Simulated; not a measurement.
Single-point calculation, with input and output: Rh

Rh (2 atoms in the cell), computed with DFT PBEsol, scalar-relativistic, plane waves, PAW, PAW set soft_1, no spin polarisation.

The structure derives from a Materials Project entry.

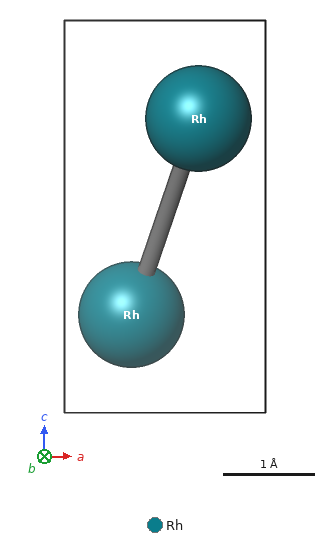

Figure 1. The structure (ball-and-stick view of the cell of the calculation, along the b axis). Near neighbours in the crystal (not all of them lie inside the picture): Rh has 12 Rh at 2.56 to 2.62 Å.

## Input file
```yaml
crystal:
  lattice:
    - [2.5634, 0.0, 0.0]
    - [-1.2817, 2.2199695201, 0.0]
    - [0.0, 0.0, 4.3293548531]
  atoms:
    - { symbol: Rh, position: [0.6666666667, 0.3333333333, 0.75] }
    - { symbol: Rh, position: [0.3333333333, 0.6666666667, 0.25] }
basis:
  ecutwfc: 420
kpoints:
  mp_grid: { grid: [18, 18, 10] }
hamiltonian:
  xc: pbesol
  pseudopotentials: { kind: paw, paw: { folder: soft_1 } }
scf:
  occupations: { method: gaussian, width: 0.15 }
output:
  forces: true
  stress: true
  eigenvalues: true
  write_density: true
  write_potential: true
  elf: true
  volumetric_format: npy
```

Run on 1 thread of Arm Neoverse N1, 98 GiB of memory available, shared host.

Command:
```bash
dft run input.yaml --threads 1 --pin off --max-ram 2048MiB --backend cpu --events-out ev --progress --plain --runs-dir out
```

## Output
```
Warning: [file] the record states the generating functional pbe (its physics header spells it `PBE`), which answers neither for hamiltonian.xc's functional nor for the pbesol family's — results may be inconsistent (PPs are generated against a specific XC)
Engine: dft, aarch64-unknown-linux-gnu
Pseudopotentials: kind: paw
Pseudopotential: Rh, paw, valence charge 17, recommended cutoff 420 eV (normal), [file]
Functional definition: PBEsol
  exchange = pbesol_x
  correlation = pbesol_c
Crystal: 2 atoms, lattice volume = 24.637 Å³
Basis set: ecut = 420 eV, 501 PW (Γ), exchange–correlation on 36×36×60 points (8 copies of the dense FFT grid, shifted against one another)
Bands: 21, of which v1, the nominal top of the filled ones, is band 17 counted from 1 (16 counted from 0)
Symmetry: 24 space group operations
Space group: P63/mmc (ITA 194), of the structure as read, at distance tolerance 2.9e-5 Å
k-points: 222 of 3240
Non-local potential: Rh, projectors of the file, l = 0: 3, l = 1: 2, l = 2: 2, l = 3: 1
PAW form: soft (Blöchl's): semilocal exchange-correlation on the pseudo side does not see the compensation charge
PAW frozen core: Rh, regenerated for the run's functional, and the local potential with it (the file was generated under x = pbe(κ = 0.804, μ = 0.2195149727645171), c = pbe(β = 0.06672455060314922))
PAW one-centre angular grid: Rh, 590 points (default); XC on 64 Gauss nodes
Initial density: superposition of atomic densities (chi_scale 0.1, normalization cell)
Initial wavefunctions: pseudopotential atomic-orbital guess
Functional: x = pbesol(κ = 0.804, μ = 0.12345679012345678), c = pbesol(β = 0.046)
SCF iter   1: F=—  HF=-12678.259813 eV  |F-HF|=—  |Δ(HF+E_count)|=         —  Δρ=1.20e-1  dr2=3.16e0  ethr=3.10e-3  ⟨swp⟩=4.5  Hψ=17696  notcnv=0
preconditioner: auto → none  [metal: Δε(μ)=0.005 eV  Ē_g=8.658 eV  σ=0.150 eV  W_gap=0.02  n_scr=8 (ndim 8)  ℏωp=31.7 eV  f_vac=0.000  D(μ)=2.48/eV (n_scr^D=34)  sad-step TF]
SCF iter   2: F=—  HF=-12677.484653 eV  |F-HF|=—  |Δ(HF+E_count)|=   7.75e-1  Δρ=6.26e-2  dr2=8.42e-1  ethr=3.10e-3  ⟨swp⟩=2.5  Hψ=9221  notcnv=0  defer=19
SCF iter   3: F=—  HF=-12677.223648 eV  |F-HF|=—  |Δ(HF+E_count)|=   2.61e-1  Δρ=4.27e-3  dr2=2.25e-3  ethr=2.48e-3  ⟨swp⟩=2.0  Hψ=7449  notcnv=0  defer=19
SCF iter   4: F=—  HF=-12677.224195 eV  |F-HF|=—  |Δ(HF+E_count)|=   5.47e-4  Δρ=3.65e-4  dr2=2.28e-5  ethr=6.61e-6  ⟨swp⟩=2.4  Hψ=9884  notcnv=0  defer=15
SCF iter   5: F=—  HF=-12677.224198 eV  |F-HF|=—  |Δ(HF+E_count)|=   3.07e-6  Δρ=4.53e-5  dr2=2.68e-7  ethr=6.71e-8  ⟨swp⟩=2.2  Hψ=6933  notcnv=0  defer=15
SCF iter   6: F=-12677.224198 eV  HF=-12677.224198 eV  |F-HF|=1.75e-8  |Δ(HF+E_count)|=   4.01e-8  Δρ=1.35e-5  dr2=2.23e-8  ethr=2.94e-10  ⟨swp⟩=8.3  Hψ=30023  notcnv=0
SCF 1 converged in 6 iterations: F = -12677.224198 eV  dr2 = 2.23e-8
  greatest PAW one-centre occupation: 0.999 electrons in one spin orbital (limit 2), on the Rh atom at site 1 (counted from 0), in its partial waves of l = 0
SCF converged after 6 iterations
Free energy (F): -12677.224198 eV
Harris-Foulkes:  -12677.224198 eV  (|F-HF|=1.75e-8)
Internal energy: -12677.193135 eV  (E = F + TS)
E sigma→0 (E₀):  -12677.208666 eV
Entropy (-TS):   -0.031064 eV (-15.532 meV/atom)
Fermi energy:    25.678633 eV
--- Per-component energies (eV) ---
  E_band       = -75.306149
  E_kinetic    = 1085.190969
  E_local      = -2678.005222  (includes V_loc(G=0)·N_el)
  E_nonlocal   = 600.961868
  E_hartree    = 1004.525179
  E_xc         = -405.123816
  E_vxc        = -510.469777  (∫ρ·V_xc dr)
  E_paw        = -7081.885399  (= ΣΔE_a)
  E_vpaw       = -582.038197  (= ΣTr[D̂ρ^β])
  E_aug_tail   = 0.000152  (compensation charges beyond the density's cutoff)
  E_ewald      = -5203.409266
  E_core_change = 0.552401  (= ΣΔE_core)
  E_smearing   = -0.031064  (= −TS)
  E_closure    = -0.000000  (closes the sum)
  Σ components = -12677.224198   (vs F -12677.224198, Δ=0.00e0)
--- Forces (eV/Å), atoms counted from 1 ---
  atom   1  Rh    -0.00000000    -0.00000000     0.00000000
  atom   2  Rh     0.00000000     0.00000000     0.00000000
  max |Σ_I F_I| component: 4.63e-18 eV/Å
--- Stress (GPa, compression-positive) ---
       42.621553       0.000000      -0.000000
        0.000000      42.621553       0.000000
       -0.000000       0.000000      23.741025
  P = ⅓ Tr σ = 36.3280 GPa (363.280 kbar)
--- Band table (eV; the first three rows and the last of 222) ---
  k-point 0: bands = ["-53.5613", "-53.4031", "-21.8847", "-20.9785", "-20.9785", "-20.8950", "-20.8590", "-20.8590", "16.7346", "18.4617", "21.6049", "22.0821", "22.0821", "22.6218", "22.6218", "23.7834", "23.7834", "25.7693", "25.9074", "25.9074", "34.8058"]
  k-point 1: bands = ["-53.5575", "-53.4070", "-21.8614", "-20.9756", "-20.9756", "-20.9202", "-20.8620", "-20.8620", "16.8412", "18.4899", "21.5678", "22.0539", "22.0539", "22.5801", "22.5801", "23.8820", "23.8820", "25.3970", "25.8944", "25.8944", "35.2885"]
  k-point 2: bands = ["-53.5464", "-53.4184", "-21.7934", "-20.9930", "-20.9672", "-20.9672", "-20.8705", "-20.8705", "17.1482", "18.5646", "21.4735", "21.9979", "21.9979", "22.4683", "22.4683", "24.1420", "24.1420", "24.4876", "25.8429", "25.8429", "36.5216"]
  k-point 221: bands = ["-53.3257", "-53.3257", "-21.7138", "-21.7138", "-21.5562", "-21.5562", "-21.0865", "-21.0865", "20.0197", "20.0197", "20.6176", "20.6176", "21.9732", "21.9732", "23.3770", "23.3770", "26.0107", "26.0107", "34.1672", "34.1672", "36.4139"]
```

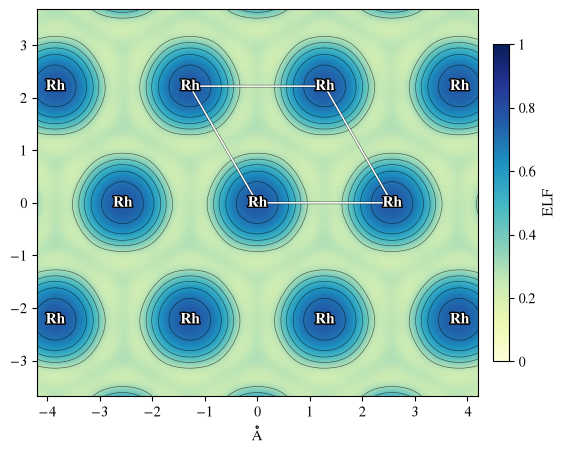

Figure 2. ELF on the (001) plane of the conventional cell. The section cuts through Rh sites. Rh–Rh (2.56 Å): the ELF is about 0.25 at the midpoint (no localised pair between them). The strong features right at Rh lie inside the PAW spheres (semicore, d or f shells) and say nothing about bonding. In a PAW calculation such maps are meaningful between the atoms, not at the nuclei.

## Results in brief

- outcome: converged
- space group (tolerance 0.01 Å): P6₃/mmc (194)
- electrons treated: 34
- free energy: −12677.2242 eV
- Fermi energy: 25.679 eV
- gap on the k-point mesh: none (metallic)
- pressure: 36.33 GPa
- largest force (length of the vector): under 0.001 eV/Å
- wall time: 12 s
- peak memory: 0.35 GiB

## Notes

The program warns: the PAW datasets were made with another functional. The cell is under a pressure of 36 GPa at this level, so it is not at its equilibrium volume.
